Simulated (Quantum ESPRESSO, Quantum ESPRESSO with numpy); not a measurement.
# Carriers in NaYS2, part 5 of 5

Wanted: the gap, valleys, effective masses and constant-relaxation-time transport of NaYS2.

Quantum ESPRESSO 7.5; DFT LDA, scalar-relativistic, plane waves, PseudoDojo norm-conserving pseudopotentials.

So far, gap on the ground-state mesh (eV): step 2 (a first look on a coarse mesh) 2.10; step 3 (ground state) 2.13.

### Step 7. Boltzmann transport at constant relaxation time

Boltzmann transport with one relaxation time: doping only moves the chemical potential, and τ drops out of the Seebeck and Hall coefficients.

This step: DFT LDA, scalar-relativistic, plane waves, PseudoDojo norm-conserving pseudopotentials (Quantum ESPRESSO with numpy post-processing).

Numbers from this step:

```
hole density-of-states mass at 300 K     : 1.92 m_e, all valleys
electron density-of-states mass at 300 K : 1.46 m_e, all valleys; rough where light
gap used                                 : 2.104 eV
```

Rigid bands, constant relaxation time; rows that the mesh does not resolve are left out; y agrees with x. Transport, by row, the first 40 of 48 rows:

```
T (K)  doping (cm^-3, + holes)  mu - E_VBM (eV)  S x (uV/K)  S z (uV/K)  sigma/tau x (1/(Ω m s))  sigma/tau z (1/(Ω m s))  kappa_e/tau x (W/(m K s))  kappa_e/tau z (W/(m K s))  S² sigma/tau x (W/(m K² s))  S² sigma/tau z (W/(m K² s))  R_H, B along z (cm³/C)  Lorenz number (1e-8 V²/K²)  conductivity mass (m_e)  minority/majority carriers  mean S with tau ~ 1/DOS (uV/K)
  300                 -1.00e21            2.341         -45       -40.4                  4.95e19                  3.11e19                    3.54e14                    2.16e14                      1.00e11                      5.07e10                -0.00461                        2.37                     0.65                    3.10e-41                           -20.1
  300                 -3.00e20            2.211       -88.3       -86.1                  1.65e19                  1.09e19                    1.08e14                    7.01e13                      1.29e11                      8.07e10                 -0.0159                        2.17                    0.577                    1.60e-38                           -55.9
  300                 -1.00e20            2.146        -156      -153.6                  5.73e18                  3.83e18                    3.39e13                    2.24e13                      1.39e11                      9.05e10                 -0.0474                        1.97                    0.553                    5.90e-37                          -117.8
  300                 -3.00e19            2.101      -248.6      -246.2                  1.74e18                  1.18e18                    9.73e12                    6.46e12                      1.08e11                      7.12e10                  -0.156                        1.86                    0.545                    1.10e-35                          -206.2
  300                 -1.00e19            2.068        -340      -337.5                  5.82e17                  3.94e17                    3.19e12                    2.12e12                      6.73e10                      4.49e10                  -0.466                        1.82                    0.542                    1.20e-34                          -295.9
  300                 -3.00e18            2.036      -442.5      -440.1                  1.75e17                  1.18e17                    9.50e11                    6.32e11                      3.43e10                      2.29e10                   -1.55                         1.8                    0.541                    1.40e-33                          -397.8
  300                 -1.00e18            2.007      -536.9      -534.4                  5.83e16                  3.95e16                    3.16e11                    2.10e11                      1.68e10                      1.13e10                   -4.65                         1.8                    0.541                    1.30e-32                            -492
  300                 -1.00e17            1.947      -735.1      -732.7                  5.83e15                  3.95e15                    3.16e10                    2.10e10                       3.15e9                       2.12e9                   -46.5                         1.8                    0.541                    1.30e-30                          -690.2
  300                  1.00e17           0.1682       780.9       841.2                  3.54e15                  1.14e15                    2.18e10                     9.14e9                       2.16e9                       8.09e8                    88.7                        2.13                     1.03                    1.30e-30                             698
  300                  1.00e18           0.1086       582.7         643                  3.54e16                  1.14e16                    2.18e11                    9.14e10                      1.20e10                       4.73e9                    8.88                        2.13                     1.03                    1.30e-32                           499.8
  300                  3.00e18             0.08       488.5       548.8                  1.06e17                  3.44e16                    6.52e11                    2.74e11                      2.53e10                      1.03e10                    2.97                        2.14                     1.03                    1.40e-33                           405.6
  300                  1.00e19           0.0481       386.5       446.9                  3.50e17                  1.15e17                    2.16e12                    9.09e11                      5.23e10                      2.29e10                   0.896                        2.14                     1.04                    1.30e-34                           303.6
  300                  3.00e19           0.0178       296.8         357                  1.03e18                  3.46e17                    6.42e12                    2.69e12                      9.03e10                      4.42e10                   0.304                        2.16                     1.06                    1.30e-35                           213.9
  300                  1.00e20          -0.0195       208.1       266.5                  3.18e18                  1.18e18                    2.05e13                    8.58e12                      1.38e11                      8.41e10                  0.0966                        2.19                     1.12                    9.20e-37                           126.7
  300                  3.00e20          -0.0614       144.6       191.2                  8.34e18                  3.81e18                    5.47e13                    2.34e13                      1.74e11                      1.39e11                  0.0356                        2.16                     1.24                    6.00e-38                            76.8
  300                  1.00e21          -0.1286        86.2        96.8                  2.39e19                  1.45e19                    1.51e14                    7.97e13                      1.78e11                      1.36e11                  0.0112                        2.04                     1.36                    1.30e-39                            68.2
  600                 -1.00e21            2.329       -89.4       -75.8                  4.88e19                  2.96e19                    6.69e14                    3.54e14                      3.89e11                      1.70e11                -0.00461                        2.22                    0.665                    7.20e-21                           -45.2
  600                 -3.00e20             2.19      -156.1      -148.9                  1.58e19                  1.02e19                    1.95e14                    1.14e14                      3.86e11                      2.26e11                 -0.0158                           2                    0.605                    3.60e-19                          -107.8
  600                 -1.00e20            2.106      -237.8      -231.8                  5.44e18                  3.56e18                    6.29e13                    3.77e13                      3.08e11                      1.91e11                 -0.0474                        1.89                    0.585                    5.40e-18                          -187.6
  600                 -3.00e19            2.034      -336.7      -331.1                  1.65e18                  1.08e18                    1.85e13                    1.12e13                      1.87e11                      1.19e11                  -0.158                        1.84                    0.578                    7.30e-17                          -285.6
  600                 -1.00e19            1.975        -430      -424.5                  5.52e17                  3.63e17                    6.15e12                    3.73e12                      1.02e11                      6.55e10                  -0.473                        1.82                    0.576                    6.90e-16                          -378.5
  600                 -3.00e18            1.911      -533.3      -527.8                  1.66e17                  1.09e17                    1.84e12                    1.12e12                      4.71e10                      3.04e10                   -1.58                        1.82                    0.576                    7.80e-15                          -481.6
  600                 -1.00e18            1.855      -627.8      -622.3                  5.53e16                  3.64e16                    6.13e11                    3.72e11                      2.18e10                      1.41e10                   -4.73                        1.81                    0.575                    7.10e-14                          -576.1
  600                 -1.00e17            1.735      -826.2      -820.7                  5.53e15                  3.64e15                    6.13e10                    3.72e10                       3.77e9                       2.45e9                   -47.3                        1.81                    0.575                    7.10e-12                          -774.5
  600                  1.00e17            0.408       903.8       935.2                  2.68e15                  1.30e15                    2.99e10                    1.22e10                       2.19e9                       1.13e9                     104                         1.8                     1.27                    7.10e-12                           827.5
  600                  1.00e18           0.2889       705.5       736.8                  2.68e16                  1.30e16                    2.99e11                    1.22e11                      1.33e10                       7.04e9                    10.4                         1.8                     1.27                    7.10e-14                           629.2
  600                  3.00e18            0.232       610.9       642.2                  8.04e16                  3.89e16                    8.95e11                    3.66e11                      3.00e10                      1.60e10                    3.48                         1.8                     1.27                    7.90e-15                           534.7
  600                  1.00e19           0.1694       507.6       538.5                  2.68e17                  1.30e17                    2.98e12                    1.22e12                      6.89e10                      3.76e10                    1.05                         1.8                     1.27                    7.00e-16                           431.7
  600                  3.00e19           0.1116       414.1       444.1                  7.98e17                  3.90e17                    8.89e12                    3.65e12                      1.37e11                      7.70e10                    0.35                         1.8                     1.28                    7.70e-17                           339.2
  600                  1.00e20           0.0461       314.1       341.1                  2.61e18                  1.31e18                    2.91e13                    1.21e13                      2.58e11                      1.52e11                   0.106                         1.8                     1.29                    6.50e-18                           242.7
  600                  3.00e20          -0.0196       228.2       247.6                  7.51e18                  3.99e18                    8.42e13                    3.62e13                      3.91e11                      2.45e11                  0.0358                        1.79                     1.33                    6.10e-19                           166.2
  600                  1.00e21           -0.111       142.5       144.3                  2.32e19                  1.35e19                    2.68e14                    1.27e14                      4.70e11                      2.81e11                  0.0107                        1.84                     1.41                    3.10e-20                           100.7
  900                 -1.00e21            2.309      -128.8      -103.3                  4.79e19                  2.73e19                    9.45e14                    4.10e14                      7.95e11                      2.91e11                -0.00457                        2.08                    0.687                    6.70e-14                             -72
  900                 -3.00e20            2.153      -207.3      -190.2                  1.52e19                  9.36e18                    2.80e14                    1.35e14                      6.55e11                      3.38e11                 -0.0156                        1.94                    0.637                    1.70e-12                          -148.5
  900                 -1.00e20            2.047      -293.7      -278.7                  5.18e18                  3.25e18                    9.20e13                    4.55e13                      4.47e11                      2.52e11                 -0.0471                        1.87                    0.621                    2.00e-11                          -234.2
  900                 -3.00e19            1.946      -394.4      -380.1                  1.57e18                  9.88e17                    2.74e13                    1.37e13                      2.44e11                      1.43e11                  -0.157                        1.85                    0.615                    2.40e-10                          -334.7
  900                 -1.00e19            1.859      -488.2      -474.1                  5.24e17                  3.31e17                    9.11e12                    4.57e12                      1.25e11                      7.43e10                  -0.471                        1.84                    0.613                     2.20e-9                          -428.4
  900                 -3.00e18            1.765      -591.6      -577.6                  1.57e17                  9.94e16                    2.73e12                    1.37e12                      5.51e10                      3.31e10                   -1.57                        1.83                    0.613                     2.50e-8                          -531.8
  900                 -1.00e18            1.679      -686.2      -672.2                  5.24e16                  3.31e16                    9.11e11                    4.57e11                      2.47e10                      1.50e10                   -4.71                        1.83                    0.613                     2.20e-7                          -626.4
  900                 -1.00e17            1.501      -884.5      -870.6                  5.24e15                  3.31e15                    9.14e10                    4.59e10                       4.10e9                       2.51e9                   -47.1                        1.84                    0.612                     2.30e-5                          -824.8
```

Mean of the diagonal. Seebeck coefficient against p-type doping:

```
p-type doping (cm^-3)  300 K (μV/K)  600 K (μV/K)  900 K (μV/K)
               1.0e17           801           914           966
               1.0e18           603           716           768
               3.0e18           509           621           673
               1.0e19           407           518           570
               3.0e19           317           424           475
               1.0e20           228           323           372
               3.0e20           160           235           280
               1.0e21          89.7           143           183
```

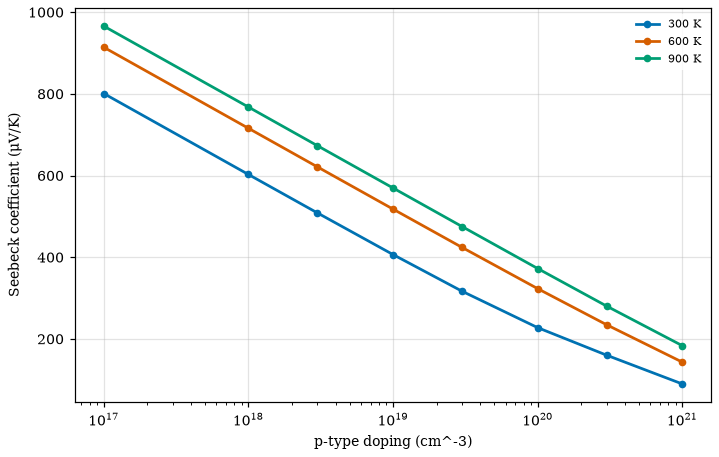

Seebeck coefficient, plotted against p-type doping.

The density of states has structure finer than the step of the table below, so its rows give means over 0.25 eV, whole bins alone (the curve runs from -1.5 to 3.6 eV). Peaks (eV: height): -1.260: 8.35, -0.820: 6.17, 3.300: 3.08, 3.500: 2.95.

The density of states by energy, zero at the valence-band maximum; means over each step:

```
energy (eV)  density of states (states/eV/cell)
      -1.25                                4.73
      -1.00                                3.97
      -0.75                                4.71
      -0.50                                3.11
      -0.25                                1.70
       0.00                               0.331
       0.25                                   0
       0.50                                   0
       0.75                                   0
       1.00                                   0
       1.25                                   0
       1.50                                   0
       1.75                                   0
       2.00                             0.00958
       2.25                               0.429
       2.50                                1.00
       2.75                                1.49
       3.00                                1.68
       3.25                                2.26
```

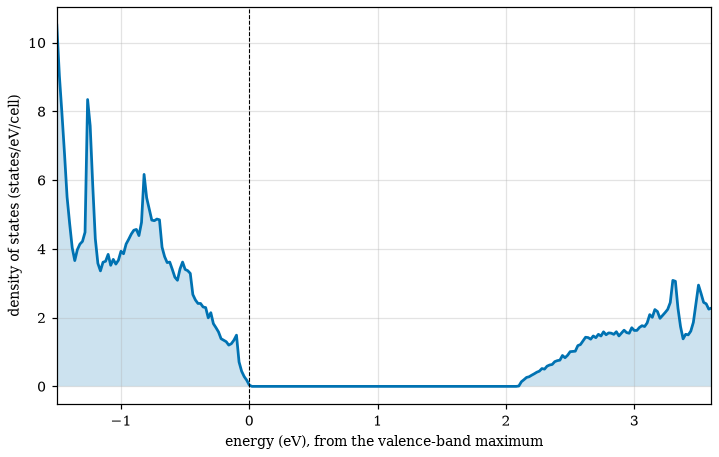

Density of states, plotted against energy.

Settings: bands on 12×12×12 points, 1087 star functions (5 a point), sums on 81×81×81; no shift of the gap.

The thermal density-of-states mass of electrons, 1.5 mₑ, agrees with 1.4 mₑ from the curvature and the valley count.

### Step 8. Summary of results

```
gap                                                      : 2.104 eV, indirect
valence-band maximum                                     : Γ
conduction-band minimum                                  : F
electron masses (mₑ)                                     : 0.329, 0.478, 1.94
electron valleys                                         : 3
hole masses along [100], from the top branch down (mₑ)   : 0.923, 0.235
hole masses along [001], from the top branch down (mₑ)   : 3.2, 3.2
Seebeck coefficient at 300 K, n-type 1e19 cm⁻³ (x, y, z) : -340, -340, -338 µV/K
Seebeck coefficient at 300 K, p-type 1e19 cm⁻³ (x, y, z) : 386, 386, 447 µV/K
```

**Reading.** NaYS2 has an indirect gap of 2.10 eV at this level, from Γ to F, with conductivity masses of 0.53 mₑ (from the curvature) for electrons and 1.0 mₑ (thermal average) for holes. The conduction valley is strongly anisotropic: its heaviest mass is 5.9 times its lightest. The valence top is 2-fold degenerate, so holes have several branches whose masses depend on direction. At 1e20 cm⁻³ and 300 K the power factor over τ is about equal for electrons and holes. Between 1e17 and 1e18 cm⁻³ the Seebeck coefficient of holes falls by 198 µV/K, the (k/e) ln 10 = 198 µV/K a decade of a non-degenerate gas. Semilocal functionals usually give gaps that are too small, and light masses that are too light along with them. Spin–orbit coupling is left out, which can shift and split bands of the heavier elements.

Wall times in the study that this comes from, which may hold more runs than are used here (Quantum ESPRESSO's pw.x, LDA, NaYS2, 4 atoms, cutoff 88 Ry), all on 4 MPI ranks of Arm Neoverse V2, shared host:

| run | k-mesh | dense mesh | runs | wall time |
| --- | --- | --- | --- | --- |
| SCF | 6×6×6 | – | 1 | 41 s |
| SCF | 9×9×9 | – | 1 | 2.7 min |
| states at fixed density | 12×12×12 | 12×12×12 | 1 | 3.4 min |
| bands at fixed density | – | – | 2 | 61 s to 1.7 min each |

Each time is that of one step. Some steps read the files of earlier runs, which need not all be listed here.

[Launcher and loader lines and one remark on files are left out of these logs.]

[Logs are printed without paths, hosts, clocks, repeated set-up lines and the standing remarks that a program may print on its own settings, such as how far it seeks lower states.]

[Hosts, paths, dates, database ids (printed as entryN), source tags and the programs' standing remarks are cut or masked in the printed files.]
